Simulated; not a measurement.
# SiHCl2 radical: a spread of methods and bases, part 2 of 2

Gaussian basis; the settings change from run to run. The steps go on from the part before.

## Step 7: HSE06/aug-pcseg-2

This run has D3(BJ) dispersion.

File in.yaml:

```yaml
crystal:
  periodic: [false, false, false]
  atoms:
    - {symbol: Cl, position_ang: [-1.646644, 0.177814, 0.889382]}
    - {symbol: Si, position_ang: [0.187626, -0.414158, 0.199985]}
    - {symbol: Cl, position_ang: [0.250858, -0.281336, -1.841739]}
    - {symbol: H, position_ang: [1.208160, 0.517690, 0.752372]}
basis:
  gaussian: {orbitals: aug-pcseg-2}
magnetization: {spin_polarized: true, initial_magnetization: 1}
hamiltonian: {xc: {name: HSE06}, dispersion: d3bj}
output: {forces: true}
```

Command:

```sh
$ dft run in.yaml --threads 2 --pin off --events-out ev --progress --plain --max-ram 32768MiB --backend cpu
```

Standard output:

```text
Functional definition: HSE06
  name "HSE06"
  cite "Heyd, Scuseria & Ernzerhof, J. Chem. Phys. 118, 8207 (2003) doi:10.1063/1.1564060"
  cite "Krukau, Vydrov, Izmaylov & Scuseria, J. Chem. Phys. 125, 224106 (2006) doi:10.1063/1.2404663"
  cite "Heyd & Scuseria, J. Chem. Phys. 120, 7274 (2004) doi:10.1063/1.1668634"
  cite "Ernzerhof & Perdew, J. Chem. Phys. 109, 3313 (1998) doi:10.1063/1.476928"
  cite "Perdew, Burke & Ernzerhof, Phys. Rev. Lett. 77, 3865 (1996) doi:10.1103/PhysRevLett.77.3865"
  parent pbe
  parameter a = 0.25
  parameter omega = 0.11/bohr
  # The whole range is PBE's own exchange, as in plane waves. The composition of these papers is wPBEh.
  exchange = pbe_x - a*pbe_x_sr(omega) + a*exact_x_sr(omega)
  correlation = pbe_c
1089 factors; their error is unknown
88 factors; integrals over basis functions are off by at most 3.6e-5 eV
mean field evaluation 1: about -32929.2538 eV, gradient 1.0e1 eV
mean field evaluation 2: about -32929.5835 eV, gradient 8.5e0 eV
mean field evaluation 4: about -32929.9027 eV, gradient 5.4e-1 eV
mean field evaluation 8: about -32930.0872 eV, gradient 1.0e-1 eV
mean field evaluation 16: about -32930.0873 eV, gradient 5.3e-5 eV
mean field -32930.08725197 eV, -1210.1583856949 hartree, gradient 5.3e-5 eV, S^2 0.752379; 0 other end points of the search recorded, 0 dependent functions left out
the calculation of the forces begins
reference -32930.08731699 eV, -1210.1583880844 hartree; 25, 24 occupied and 148, 149 virtual orbitals, 1089 factors
Total energy: -32930.17278303 eV, -1210.1615289035 hartree
Atom 0 at    -1.646644     0.177814     0.889382 Å, force    -0.018644     0.005175     0.011077 eV/Å
Atom 1 at     0.187626    -0.414158     0.199985 Å, force     0.017500    -0.001030     0.012222 eV/Å
Atom 2 at     0.250858    -0.281336    -1.841739 Å, force     0.004262    -0.000364    -0.021746 eV/Å
Atom 3 at     1.208160     0.517690     0.752372 Å, force    -0.003118    -0.003782    -0.001553 eV/Å
Dipole moment:     0.170835    -0.037681     0.125034 e Å
```

Wall time 9.5 s (2 threads, shared host); peak memory 0.55 GiB.

Largest force 0.022 eV/Å, dipole 1.03 D, ⟨S²⟩ 0.752.

## Step 8: B97M-V/x2c-TZVPPall

This run has charge -1, multiplicity 1, high accuracy.

in.yaml, as its differences from that of step 7:

```diff
@@ -8,5 +8,5 @@
 basis:
-  gaussian: {orbitals: aug-pcseg-2}
-magnetization: {spin_polarized: true, initial_magnetization: 1}
-hamiltonian: {xc: {name: HSE06}, dispersion: d3bj}
-output: {forces: true}
+  gaussian: {orbitals: x2c-TZVPPall}
+total_charge: -1
+hamiltonian: {xc: {name: B97M-V}}
+accuracy: high
```

Launched as before.

Standard output:

```text
Functional definition: B97M-V
  name "B97M-V"
  cite "Mardirossian & Head-Gordon, J. Chem. Phys. 142, 074111 (2015) doi:10.1063/1.4907719"
  cite "Becke, J. Chem. Phys. 107, 8554 (1997) doi:10.1063/1.475007"
  cite "Vydrov & Van Voorhis, J. Chem. Phys. 133, 244103 (2010) doi:10.1063/1.3521275"
  # Of w^i u^j: cxij and so on, Table III.
  parameter cx00 = 1.000
  parameter cx01 = 1.308
  parameter cx02 = 1.901
  parameter cx10 = 0.416
  parameter cx11 = 3.070
  parameter css00 = 1.000
  parameter css02 = -1.855
  parameter css10 = -5.668
  parameter css32 = -20.497
  parameter css42 = -20.364
  parameter cos00 = 1.000
  parameter cos01 = 1.573
  parameter cos03 = -6.298
  parameter cos10 = 2.535
  parameter cos32 = -6.427
  parameter b = 6.0
  parameter c = 0.01
  gx(w, u) = cx00 + cx01*u + cx02*u^2 + (cx10 + cx11*u)*w
  gss(w, u) = css00 + css02*u^2 + css10*w + (css32*w^3 + css42*w^4)*u^2
  gos(w, u) = cos00 + cos01*u + cos03*u^3 + cos10*w + cos32*w^3*u^2
  exchange = spin_sum(e_x_unif_s*gx(b97_w, b97_u_x))
  correlation = spin_sum(e_c_pw_mod_same_spin*gss(b97_w, b97_u_same))
      + integral(e_c_pw_mod_opposite_spin*gos(b97_w_opposite, b97_u_opposite)) + vv10(b, c)
2126 factors; integrals over basis functions are off by at most 5.6e-9 eV
mean field evaluation 1: about -33026.1452 eV, gradient 2.0e1 eV
mean field evaluation 2: about -33025.4451 eV, gradient 2.4e1 eV
mean field evaluation 4: about -33027.3313 eV, gradient 1.1e0 eV
mean field evaluation 8: about -33027.3345 eV, gradient 5.6e-2 eV
mean field evaluation 16: about -33027.3345 eV, gradient 9.8e-6 eV
mean field -33027.33448800 eV, -1213.7321557026 hartree, gradient 5.4e-8 eV, S^2 0.000000; 0 other end points of the search recorded, 0 dependent functions left out
reference -33027.33449207 eV, -1213.7321558523 hartree; 25, 25 occupied and 115, 115 virtual orbitals, 2126 factors
Total energy: -33027.33449207 eV, -1213.7321558523 hartree
Relativity: scalar
```

Wall time 21 s (2 threads, shared host); peak memory 0.55 GiB.

## Step 9: SPW92/6-31G

This run has a point charge of 0.50 e beside it.

in.yaml, as its differences from that of step 8:

```diff
@@ -8,5 +8,5 @@
 basis:
-  gaussian: {orbitals: x2c-TZVPPall}
-total_charge: -1
-hamiltonian: {xc: {name: B97M-V}}
-accuracy: high
+  gaussian: {orbitals: 6-31G, point_charges: [{charge: 0.50, position_ang: [5.070, -0.942, 0.425]}]}
+magnetization: {spin_polarized: true, initial_magnetization: 1}
+hamiltonian: {xc: {name: SPW92}}
+output: {forces: true}
```

The command is unchanged.

Standard output:

```text
Functional definition: SPW92
  name "SPW92"
  cite "Dirac, Proc. Camb. Phil. Soc. 26, 376 (1930) doi:10.1017/S0305004100016108"
  cite "Slater, Phys. Rev. 81, 385 (1951) doi:10.1103/PhysRev.81.385"
  cite "Perdew & Wang, Phys. Rev. B 45, 13244 (1992) doi:10.1103/PhysRevB.45.13244"
  exchange = slater_x
  correlation = pw_c
452 factors; integrals over basis functions are off by at most 1.7e-4 eV
mean field evaluation 1: about -32823.1334 eV, gradient 9.0e0 eV
mean field evaluation 2: about -32822.4678 eV, gradient 1.4e1 eV
mean field evaluation 4: about -32823.6840 eV, gradient 2.5e-1 eV
mean field evaluation 8: about -32823.6818 eV, gradient 4.7e-2 eV
mean field -32823.68177842 eV, -1206.2480566664 hartree, gradient 2.0e-5 eV, S^2 0.750662; 0 other end points of the search recorded, 0 dependent functions left out
the calculation of the forces begins
reference -32823.68180458 eV, -1206.2480576276 hartree; 25, 24 occupied and 16, 17 virtual orbitals, 452 factors
Total energy: -32823.68180458 eV, -1206.2480576276 hartree
Atom 0 at    -1.646644     0.177814     0.889382 Å, force    -1.945836     0.626361     0.833386 eV/Å
Atom 1 at     0.187626    -0.414158     0.199985 Å, force     1.247973    -1.221366     1.294208 eV/Å
Atom 2 at     0.250858    -0.281336    -1.841739 Å, force     0.201984     0.138236    -2.351105 eV/Å
Atom 3 at     1.208160     0.517690     0.752372 Å, force     0.469144     0.464012     0.233730 eV/Å
Dipole moment:     0.191283     0.003661     0.200948 e Å
```

Wall time 1 s (2 threads, shared host).

Largest force 2.364 eV/Å, dipole 1.33 D, ⟨S²⟩ 0.751.

## Step 10: wB97X/cc-pVTZ-DK

Set apart from the defaults: finite nuclei, high accuracy.

in.yaml, as its differences from that of step 9:

```diff
@@ -8,5 +8,6 @@
 basis:
-  gaussian: {orbitals: 6-31G, point_charges: [{charge: 0.50, position_ang: [5.070, -0.942, 0.425]}]}
+  gaussian: {orbitals: cc-pVTZ-DK, nuclear_model: gaussian}
 magnetization: {spin_polarized: true, initial_magnetization: 1}
-hamiltonian: {xc: {name: SPW92}}
+hamiltonian: {xc: {name: wB97X}}
+accuracy: high
 output: {forces: true}
```

The command is unchanged.

Standard output:

```text
Functional definition: wB97X
  name "wB97X"
  cite "Chai & Head-Gordon, J. Chem. Phys. 128, 084106 (2008) doi:10.1063/1.2834918"
  cite "Becke, J. Chem. Phys. 107, 8554 (1997) doi:10.1063/1.475007"
  parameter omega = 0.3/bohr
  parameter cx = 0.157706
  parameter cx1 = 0.726479
  parameter cx2 = 1.04760
  parameter cx3 = -5.70635
  parameter cx4 = 13.2794
  parameter css1 = -4.33879
  parameter css2 = 18.2308
  parameter css3 = -31.7430
  parameter css4 = 17.2901
  parameter cos1 = 2.37031
  parameter cos2 = -11.3995
  parameter cos3 = 6.58405
  parameter cos4 = -3.78132
  # The coefficients of nought are those of the uniform gas.
  exchange = spin_sum(e_x_unif_sr(omega)*poly(b97_u_x, 1 - cx, cx1, cx2, cx3, cx4)) + cx*exact_x_sr(omega)
      + exact_x_lr(omega)
  correlation = spin_sum(e_c_pw_same_spin*poly(b97_u_same, 1, css1, css2, css3, css4))
      + integral(e_c_pw_opposite_spin*poly(b97_u_opposite, 1, cos1, cos2, cos3, cos4))
1850 factors; integrals over basis functions are off by at most 3.5e-9 eV
346 factors; integrals over basis functions are off by at most 1.7e-9 eV
mean field evaluation 1: about -33034.6949 eV, gradient 1.1e1 eV
mean field evaluation 2: about -33035.1652 eV, gradient 8.2e0 eV
mean field evaluation 4: about -33035.4769 eV, gradient 1.0e0 eV
mean field evaluation 8: about -33035.5699 eV, gradient 1.7e-1 eV
mean field evaluation 16: about -33035.5704 eV, gradient 1.8e-4 eV
mean field -33035.57044390 eV, -1214.0348214995 hartree, gradient 3.8e-8 eV, S^2 0.752527; 0 other end points of the search recorded, 0 dependent functions left out
the calculation of the forces begins
reference -33035.57044183 eV, -1214.0348214232 hartree; 25, 24 occupied and 91, 92 virtual orbitals, 1850 factors
Total energy: -33035.57044183 eV, -1214.0348214232 hartree
Relativity: scalar
Atom 0 at    -1.646644     0.177814     0.889382 Å, force    -0.094926     0.031807     0.027067 eV/Å
Atom 1 at     0.187626    -0.414158     0.199985 Å, force     0.126148    -0.018200     0.090590 eV/Å
Atom 2 at     0.250858    -0.281336    -1.841739 Å, force    -0.004458     0.009919    -0.102994 eV/Å
Atom 3 at     1.208160     0.517690     0.752372 Å, force    -0.026764    -0.023526    -0.014663 eV/Å
Dipole moment:     0.183476    -0.041248     0.134417 e Å
```

It took 37 s on 2 threads, shared host; peak memory 0.91 GiB.

Largest force 0.156 eV/Å, dipole 1.11 D, ⟨S²⟩ 0.753.

## Step 11: All runs side by side

```tsv
level	charge	multiplicity	geometry	functions	energy (eV)	time
wB97/aug-cc-pVDZ	1	1	relaxed	90	-32931.141	1.9 s
BHLYP/def2-SVP	0	2	shaken	59	-32928.528	1.8 s
PBE0/aug-pcseg-2	0	4	relaxed	173	-32923.390	90 s
BHLYP/def2-SVP	0	2	relaxed	59	-32929.980	1.7 s
wB97/aug-pcseg-2	0	2	relaxed	173	-32941.833	14 s
HSE06/aug-pcseg-2	0	2	relaxed	173	-32930.173	9.5 s
B97M-V/x2c-TZVPPall	-1	1	relaxed	140	-33027.334	21 s
SPW92/6-31G	0	2	relaxed, point charge	41	-32823.682	1 s
wB97X/cc-pVTZ-DK	0	2	relaxed	116	-33035.570	37 s
```

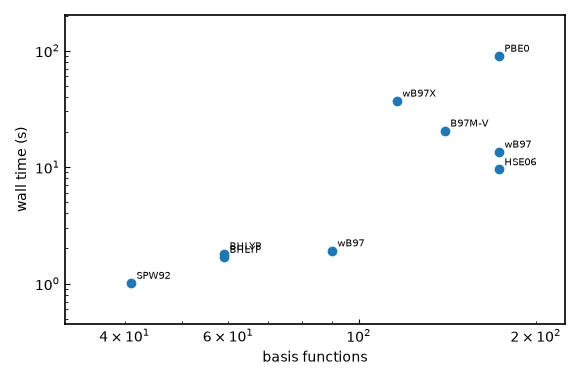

Wall time against the number of basis functions (shared host).

## Step 12: Outcome

What follows sums up all 2 parts.

| quantity | value |
| --- | --- |
| runs | 9 |
| quickest | SPW92/6-31G, 1 s |
| slowest | PBE0/aug-pcseg-2, 90 s |
| spread of total energies, same state and geometry | 105.6 eV |
| dipole, same state and geometry | 1.03 to 1.11 D |

What this shows: PBE0/aug-pcseg-2 took 89 times as long as SPW92/6-31G. The jobs differ in tasks and options as well as level. Total energies at one charge and spin differ by 106 eV between levels, so only differences within one level mean anything. Some of these runs are scalar-relativistic and others not, which shifts the totals of all-electron atoms past neon by eV; core potentials, where a basis has them, take the core out of the total altogether. At the PBE0-D4/def2-TZVP geometry and in the same state, runs without warnings or point charges leave forces up to 0.19 eV/Å (wB97/aug-pcseg-2). At that geometry and state the dipole changes by 7 % between the lowest and highest value.
